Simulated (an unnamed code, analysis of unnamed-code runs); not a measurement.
**B_Si in SiC (F-43m), charge −1**

One charge state (−1) of a substitutional impurity in SiC (F-43m), run in a cell of 54 host atoms with 1 Si taken out and 1 B put in.

Program: the unnamed code. Level of theory: plane-wave PAW DFT, PBE; relaxation and single points of a defect supercell at fixed charge in a uniform background. Results are calculated unless marked as measured.

## Step 1: Set-up

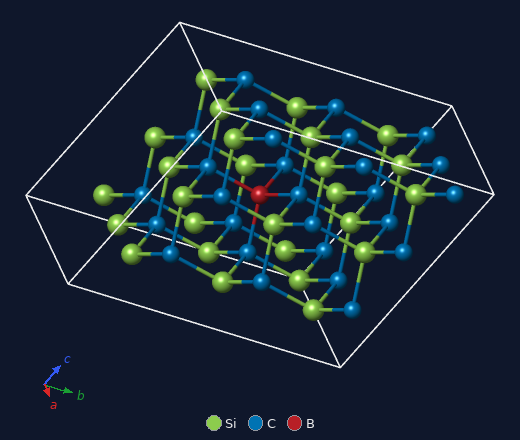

The cell as given, from a free direction (silicon green, carbon blue, boron red).

The cell holds 54 atoms: 26 Si, 27 C and 1 B. Cell: a = 9.290 Å, b = 9.290 Å, c = 9.290 Å, α = 60.0°, β = 60.0°, γ = 60.0°. It derives from SiC (space group F-43m). Nearest the centre at fractional (0.333, 0.667, 0.667): B35 at 0.00 Å, C18 at 1.90 Å, C36 at 1.90 Å, C30 at 1.90 Å, C34 at 1.90 Å, Si25 at 3.10 Å, Si17 at 3.10 Å, Si13 at 3.10 Å. The cell carries charge −1.

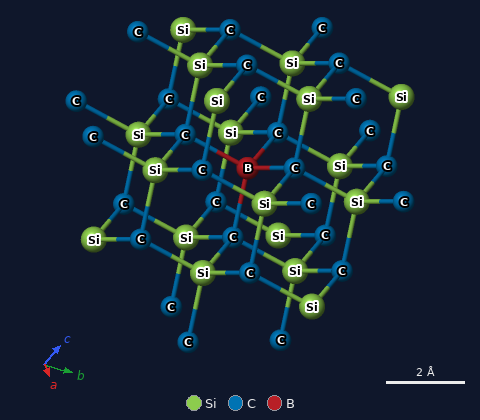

The atoms within 5 Å of the centre.

Coordinates:

```xyz
54
Lattice="0.0000 6.5691 6.5691 6.5691 0.0000 6.5691 6.5691 6.5691 0.0000" Properties=species:S:1:pos:R:3 pbc="T T T"
Si    0.0000    0.0000    0.0000
C     1.0948    1.0948    1.0948
Si    2.1897    2.1897    0.0000
C     3.2845    3.2845    1.0948
Si    4.3794    4.3794    0.0000
C     5.4742    5.4742    1.0948
Si    2.1897    0.0000    2.1897
C     3.2845    1.0948    3.2845
Si    4.3794    2.1897    2.1897
C     5.4742    3.2845    3.2845
Si    6.5691    4.3794    2.1897
C     7.6639    5.4742    3.2845
Si    4.3794    0.0000    4.3794
C     5.4742    1.0948    5.4742
Si    6.5691    2.1897    4.3794
C     7.6639    3.2845    5.4742
Si    8.7588    4.3794    4.3794
C     9.8536    5.4742    5.4742
Si    0.0000    2.1897    2.1897
C     1.0948    3.2845    3.2845
Si    2.1897    4.3794    2.1897
C     3.2845    5.4742    3.2845
Si    4.3794    6.5691    2.1897
C     5.4742    7.6639    3.2845
Si    2.1897    2.1897    4.3794
C     3.2845    3.2845    5.4742
Si    4.3794    4.3794    4.3794
C     5.4742    5.4742    5.4742
Si    6.5691    6.5691    4.3794
C     7.6639    7.6639    5.4742
Si    4.3794    2.1897    6.5691
C     5.4742    3.2845    7.6639
Si    6.5691    4.3794    6.5691
C     7.6639    5.4742    7.6639
B     8.7588    6.5691    6.5691
C     9.8536    7.6639    7.6639
Si    0.0000    4.3794    4.3794
C     1.0948    5.4742    5.4742
Si    2.1897    6.5691    4.3794
C     3.2845    7.6639    5.4742
Si    4.3794    8.7588    4.3794
C     5.4742    9.8536    5.4742
Si    2.1897    4.3794    6.5691
C     3.2845    5.4742    7.6639
Si    4.3794    6.5691    6.5691
C     5.4742    7.6639    7.6639
Si    6.5691    8.7588    6.5691
C     7.6639    9.8536    7.6639
Si    4.3794    4.3794    8.7588
C     5.4742    5.4742    9.8536
Si    6.5691    6.5691    8.7588
C     7.6639    7.6639    9.8536
Si    8.7588    8.7588    8.7588
C     9.8536    9.8536    9.8536
```

Screening for the image-charge correction: ε∞ = 7.06, ε0 = 10.43, computed on the host (DFPT, PBEsol, on the r2SCAN cell), and a cell off the functional's own equilibrium shifts the ionic part.

The cell's shortest repeat is 9.3 Å.

## Step 2: Relaxing the atoms, PBE

Each atom starts 0.05 Å or so off its site in a random direction: a symmetric start keeps its symmetry, and would miss off-centre moves and Jahn–Teller distortions. Forces are taken at the zone centre alone. The cell holds 1 electron more than the neutral one, with a uniform background that keeps it neutral on the whole.

The input, qm1.relax_smeared/input.yaml:

```yaml
crystal:
  lattice:
    - [0.0, 2.18969493, 2.18969493]
    - [2.18969493, 0.0, 2.18969493]
    - [2.18969493, 2.18969493, 0.0]
  atoms:
    - { symbol: Si, position: [0.0, 0.0, 0.0] }
    - { symbol: C, position: [0.25, 0.25, 0.25] }
  supercell: [3, 3, 3]
  defects: [{ substitution: { at: 34, symbol: B } }]
total_charge: -1
basis:
  ecutwfc: 420
  xc_grid: 2
hamiltonian:
  xc: pbe
  pseudopotentials: { kind: paw, paw: { folder: soft_1 } }
kpoints:
  mp_grid: { grid: [1, 1, 1] }
scf:
  occupations: { method: fermi_dirac, width: 0.01 }
  max_iter: 80
output:
  forces: true
  charged_corrections: { epsilon: 7.06, static_epsilon: 10.43 }
relax:
  f_tol: 0.01
  max_steps: 80
  random_displacement: { amplitude: 0.05, seed: 4575 }
checkpoint:
  write: "../qm1.relax_smeared.run"
  compress: false
  write_wavefunctions: true
  write_every: 100000
```

Command:

```
$ dft run input.yaml --threads 4 --pin off --max-ram 7536MiB --backend cpu --events-out ev --progress --plain --runs-dir out
```

Numbers of over 12 decimals in the logs are rounded to 6 here.

Log:

```text
[... repeated set-up lines and file paths are left out, and long positions are rounded to six places ...]
Engine: dft, aarch64-unknown-linux-gnu
Pseudopotentials: kind: paw
Pseudopotential: Si, paw, valence charge 4, recommended cutoff 420 eV (normal), soft_1/Si.paw
Pseudopotential: C, paw, valence charge 4, recommended cutoff 420 eV (normal), soft_1/C.paw
Pseudopotential: B, paw, valence charge 3, recommended cutoff 420 eV (normal), soft_1/B.paw
Functional definition: PBE
  parameter kappa = 0.804
  parameter beta = 0.066725
  exchange = pbe_x(kappa = kappa, mu = beta*pi^2/3)
  correlation = pbe_c(beta = beta)
Crystal: 54 atoms, lattice volume = 566.950 Å³
Basis set: ecut = 420 eV, 11017 PW (Γ), exchange–correlation on 128×128×128 points (8 copies of the dense FFT grid, shifted against one another)
Bands: 162, of which v1, the nominal top of the filled ones, is band 108 counted from 1 (107 counted from 0)
Symmetry: 1 space group operations
k-points: 1
Non-local potential: Si, projectors of the file, l = 0: 2, l = 1: 2, l = 2: 1
Non-local potential: C, projectors of the file, l = 0: 2, l = 1: 2, l = 2: 1
Non-local potential: B, projectors of the file, l = 0: 2, l = 1: 2, l = 2: 1
PAW form: soft (Blöchl's): semilocal exchange-correlation on the pseudo side does not see the compensation charge
PAW one-centre angular grid: Si, 110 points (default); XC on 64 Gauss nodes
PAW one-centre angular grid: C, 110 points (default); XC on 64 Gauss nodes
PAW one-centre angular grid: B, 110 points (default); XC on 64 Gauss nodes
Initial density: superposition of atomic densities (chi_scale 0.1, normalization cell, long waves kept (reshape's long-wave potential 0.04 eV rms))
Initial wavefunctions: pseudopotential atomic-orbital guess
Functional: x = pbe(κ = 0.804, μ = 0.219515), c = pbe(β = 0.066725)
SCF iter   1: F=—  HF=-23488.930625 eV  |F-HF|=—  |Δ(HF+E_count)|=         —  Δρ=1.39e-1  dr2=1.36e2  ethr=3.10e-3  ⟨swp⟩=6.0  Hψ=723  notcnv=0  defer=15
preconditioner: auto → Resta (q_TF=auto, 2.323 Å⁻¹)  ε∞=4.5  [insulator: Δε(μ)=4.037 eV  Ē_g=12.338 eV  σ=0.010 eV  W_gap=1.00  n_scr=112 (ndim 8)  ℏωp=22.9 eV  f_vac=0.000  D(μ)=0.00/eV (n_scr^D=0)  ε∞_Penn≈4.5]
SCF iter   2: F=—  HF=-23449.168553 eV  |F-HF|=—  |Δ(HF+E_count)|=    3.98e1  Δρ=4.93e-2  dr2=1.28e1  ethr=3.10e-3  ⟨swp⟩=4.0  Hψ=388  notcnv=0  defer=48
SCF iter   3: F=—  HF=-23446.393881 eV  |F-HF|=—  |Δ(HF+E_count)|=    2.77e0  Δρ=1.94e-2  dr2=1.48e0  ethr=3.10e-3  ⟨swp⟩=2.0  Hψ=228  notcnv=0  defer=48
SCF iter   4: F=—  HF=-23446.354745 eV  |F-HF|=—  |Δ(HF+E_count)|=   3.91e-2  Δρ=2.27e-3  dr2=3.06e-2  ethr=6.86e-4  ⟨swp⟩=2.0  Hψ=193  notcnv=0  defer=48
SCF iter   5: F=—  HF=-23446.369269 eV  |F-HF|=—  |Δ(HF+E_count)|=   1.45e-2  Δρ=9.95e-4  dr2=4.22e-3  ethr=1.42e-5  ⟨swp⟩=3.0  Hψ=221  notcnv=0  defer=48
SCF iter   6: F=—  HF=-23446.372278 eV  |F-HF|=—  |Δ(HF+E_count)|=   3.01e-3  Δρ=2.38e-4  dr2=3.31e-4  ethr=1.96e-6  ⟨swp⟩=2.0  Hψ=228  notcnv=0  defer=48
SCF iter   7: F=—  HF=-23446.372773 eV  |F-HF|=—  |Δ(HF+E_count)|=   4.95e-4  Δρ=4.12e-5  dr2=6.61e-6  ethr=1.53e-7  ⟨swp⟩=2.0  Hψ=209  notcnv=0  defer=48
SCF iter   8: F=-23446.372778 eV  HF=-23446.372778 eV  |F-HF|=4.94e-7  |Δ(HF+E_count)|=   5.86e-6  Δρ=1.36e-5  dr2=1.15e-6  ethr=1.16e-9  ⟨swp⟩=5.0  Hψ=570  notcnv=0
SCF 1 converged in 8 iterations: F = -23446.372778 eV  dr2 = 1.15e-6
  greatest PAW one-centre occupation: 0.636 electrons in one spin orbital (limit 2), on the C atom at site 47 (counted from 0), in its partial waves of l = 0
relax step   1: F+E_penalty+E_count = -23446.37277788 eV  Δ(F+E_penalty+E_count) = +0.000e0 eV  max|allowed force component| = 2.281e0 eV/Å  Δτ_max = 0.0000 Å  (8 SCF iters, dr2 threshold 2.50e-6 eV, accepted)
[... the SCF cycles and remarks between the steps are left out from here to the last step ...]
relax step   2: F+E_penalty+E_count = -23447.81071886 eV  Δ(F+E_penalty+E_count) = -1.438e0 eV  max|allowed force component| = 1.036e0 eV/Å  Δτ_max = 0.0972 Å  (5 SCF iters, dr2 threshold 1.00e-4 eV, accepted)
relax step   3: F+E_penalty+E_count = -23448.27303377 eV  Δ(F+E_penalty+E_count) = -4.623e-1 eV  max|allowed force component| = 9.618e-2 eV/Å  Δτ_max = 0.0428 Å  (5 SCF iters, dr2 threshold 6.71e-5 eV, accepted)
relax step   4: F+E_penalty+E_count = -23448.27680179 eV  Δ(F+E_penalty+E_count) = -3.768e-3 eV  max|allowed force component| = 1.380e-3 eV/Å  Δτ_max = 0.0059 Å  (5 SCF iters, dr2 threshold 5.78e-7 eV, accepted)
iter 1 solved again at ethr=4.93e-11 eV; its pass at ethr=3.10e-3 eV (dr2=1.07e-7 eV) is discarded
SCF iter   1: F=—  HF=-23448.276838 eV  |F-HF|=—  |Δ(HF+E_count)|=         —  Δρ=4.30e-6  dr2=1.05e-7  ethr=4.93e-11  ⟨swp⟩=1.0  Hψ=453  notcnv=0  defer=48
SCF iter   2: F=-23448.276802 eV  HF=-23448.276802 eV  |F-HF|=1.07e-8  |Δ(HF+E_count)|=   3.60e-5  Δρ=2.55e-6  dr2=3.36e-8  ethr=4.63e-11  ⟨swp⟩=3.0  Hψ=558  notcnv=0
SCF 5 converged in 2 iterations: F = -23448.276802 eV  dr2 = 3.36e-8
relax step   5: F+E_penalty+E_count = -23448.27680182 eV  Δ(F+E_penalty+E_count) = -2.237e-8 eV  max|allowed force component| = 1.369e-3 eV/Å  Δτ_max = 0.0000 Å  (2 SCF iters, accepted)
NSCF: frozen V_eff on 1 k-points
the band table was solved once a step of the walk had ended and its energy, with any forces and stress, was formed, with the checks that follow a solve (903 applications of the Hamiltonian). They found nothing against the state; [...]
SCF converged after 2 iterations
Free energy (F): -23448.276802 eV
Harris-Foulkes:  -23448.276802 eV  (|F-HF|=1.07e-8)
Internal energy: -23448.276802 eV  (E = F + TS)
E sigma→0 (E₀):  -23448.276802 eV
Fermi energy:    10.604847 eV
--- Per-component energies (eV) ---
  E_band       = 756.941511
  E_kinetic    = 3632.858528
  E_local      = -2659.127750  (includes V_loc(G=0)·N_el)
  E_nonlocal   = 1187.836624
  E_hartree    = 887.657388
  E_xc         = -2826.116052
  E_vxc        = -2921.695113  (∫ρ·V_xc dr)
  E_paw        = -16084.133701  (= ΣΔE_a)
  E_vpaw       = -258.246883  (= ΣTr[D̂ρ^β])
  E_aug_tail   = 0.001383  (compensation charges beyond the density's cutoff)
  E_ewald      = -7587.253222
  E_smearing   = -0.000000  (= −TS)
  E_closure    = 0.000000  (closes the sum)
  E_deformation_potential = -17.593685  (in the stress; not in F)
  Σ components = -23448.276802   (vs F -23448.276802, Δ=0.00e0)
--- Forces (eV/Å), atoms counted from 1 ---
  atom   1  Si     0.00037336    -0.00001311     0.00011116
  atom   2  C     -0.00019266    -0.00012531     0.00023646
  [... 15 atoms left out ...]
  atom  18  C      0.00072315    -0.00024469    -0.00077785
  [... 4 atoms left out ...]
  atom  23  Si    -0.00136921    -0.00023097    -0.00033891
  [... 1 atom left out ...]
  atom  25  Si     0.00041135    -0.00062958     0.00079531
  [... 4 atoms left out ...]
  atom  30  C     -0.00068482     0.00060872    -0.00071509
  atom  31  Si    -0.00031097    -0.00118782    -0.00017881
  [... 2 atoms left out ...]
  atom  34  C     -0.00096795    -0.00029206     0.00044562
  atom  35  B      0.00003190    -0.00067445     0.00042863
  atom  36  C      0.00058658     0.00032585     0.00017060
  [... 10 atoms left out ...]
  atom  47  Si     0.00035546     0.00027993    -0.00036943
  [... 5 atoms left out ...]
  atom  53  Si    -0.00034509    -0.00094842    -0.00008704
  [... 1 atom left out ...]
  max |Σ_I F_I| component: 7.86e-6 eV/Å
--- Charged-cell corrections in eV (Makov–Payne, q = -1.000 e, ε = 10.430) ---
  F (periodic)     = -23448.276802  (uncorrected; the corrections below are reported, never added to it)
  E_corr1          = +0.240896  (monopole, q²α_M/2εL)
  F Makov-Payne    = -23448.035906  (F + E_corr1; no measured alignment; for a localised charge, not one spread in a band: unchecked)
  no potential alignment in this run, which stands beside a crystal: run the host's input off dft write-host-input, and read the two finished runs by dft place-levels (neither reads a slab, a wire or a sheet, whose cell leaves a vacuum)
--- Band table (eV) ---
  k-point 0: bands = ["-6.0286", "-4.0672", "-4.0337", "-4.0336", [... 154 left out ...] "16.8080", "16.8081", "18.2174", "18.2174"]
--- Relaxed structure (5 steps of the walk, 5 accepted, 0 SCFs on fresh bases) ---
  F+E_penalty+E_count = -23448.27680182 eV   max|allowed force component| = 1.369e-3 eV/Å
  atoms:
    - { symbol: Si, position: [-0.001078, 0.000695, -0.000129] }
    - { symbol: C, position: [0.081913, 0.084362, 0.083542] }
    [... 15 atoms left out ...]
    - { symbol: C, position: [0.095412, 0.746545, 0.745696] }
    [... 4 atoms left out ...]
    - { symbol: Si, position: [0.332449, -0.003611, 0.667409] }
    [... 1 atom left out ...]
    - { symbol: Si, position: [0.332462, 0.337939, -0.004449] }
    [... 4 atoms left out ...]
    - { symbol: C, position: [0.410757, 0.431201, 0.745697] }
    - { symbol: Si, position: [0.332468, 0.668220, -0.004440] }
    [... 2 atoms left out ...]
    - { symbol: C, position: [0.410757, 0.746541, 0.430358] }
    - { symbol: B, position: [0.331924, 0.667700, 0.666869] }
    - { symbol: C, position: [0.410763, 0.746534, 0.745707] }
    [... 10 atoms left out ...]
    - { symbol: Si, position: [0.660608, 0.337958, 0.667385] }
    [... 5 atoms left out ...]
    - { symbol: Si, position: [0.660613, 0.668232, 0.667402] }
    [... 1 atom left out ...]
```

Wall time 8.8 s (4 threads of Arm Neoverse V2, shared host); peak memory 0.65 GiB; 31 s of CPU time.

The steps of the relaxation:

```
step  energy less that of the first step (eV)  largest force component (eV/Å)
   1                                   0.0000                          2.2807
   2                                  -1.4379                          1.0360
   3                                  -1.9003                          0.0962
   4                                  -1.9040                          0.0014
   5                                  -1.9040                          0.0014
```

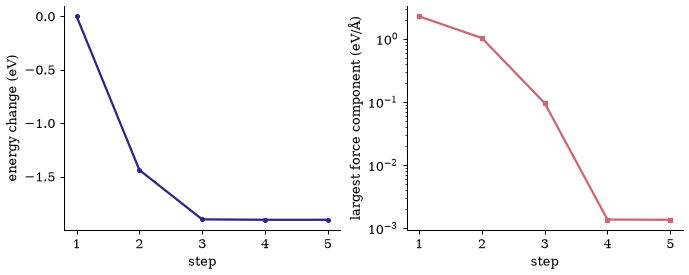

Energy and largest force along the relaxation.

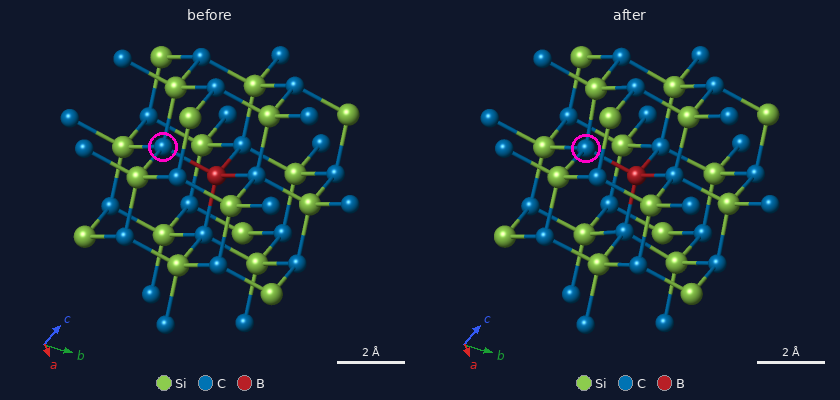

Before and after: the atoms that start within 5 Å of the centre. C30, which moves most, is ringed if it is among them.

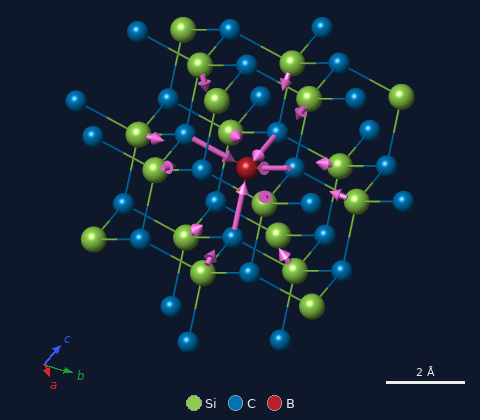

Displacements in the relaxation from the typed sites near the centre, exaggerated, the mean shift taken out; the longest in the cell stands for 0.10 Å.

The atoms that moved most (Å, from the sites as typed, ahead of the random displacement, the mean shift of all atoms taken out):

```
atom      dx      dy      dz  length
 C30   0.059  -0.059   0.059   0.102
 C34   0.059   0.059  -0.059   0.102
 C18  -0.059   0.059   0.059   0.102
 C36  -0.059  -0.059  -0.059   0.102
Si13  -0.027  -0.007   0.027   0.039
Si47   0.027  -0.027  -0.007   0.039
Si33   0.027   0.027   0.007   0.039
Si29   0.027   0.007   0.027   0.039
```

The largest force component ends at 0.0014 eV/Å, within the tolerance of 0.01 eV/Å. The energy fell by 1.90 eV, counted from the randomly displaced start.

Neighbours of B35 at the end:

```
atom  distance (Å)
 C30         1.794
 C36         1.794
 C34         1.794
 C18         1.794
Si13         3.058
Si47         3.058
Si29         3.058
Si33         3.058
Si23         3.059
Si25         3.059
Si53         3.059
Si31         3.059
Si21         3.059
Si17         3.059
Si51         3.059
 Si5         3.059
```

[end of part 1 of 2]

[Logs are printed without paths, hosts, clocks, repeated set-up lines and the standing remarks that a program may print on its own settings, such as how far it seeks lower states.]

[Hosts, paths, dates, database ids (printed as entryN), source tags and the programs' standing remarks are cut or masked in the printed files.]

[A defect's name tells the site on which it was built; relaxed atoms can leave that site.]

[For some hosts the program warned that the k-mesh of the response run may be too coarse for force constants and the static dielectric constant; such warnings are not shown here.]
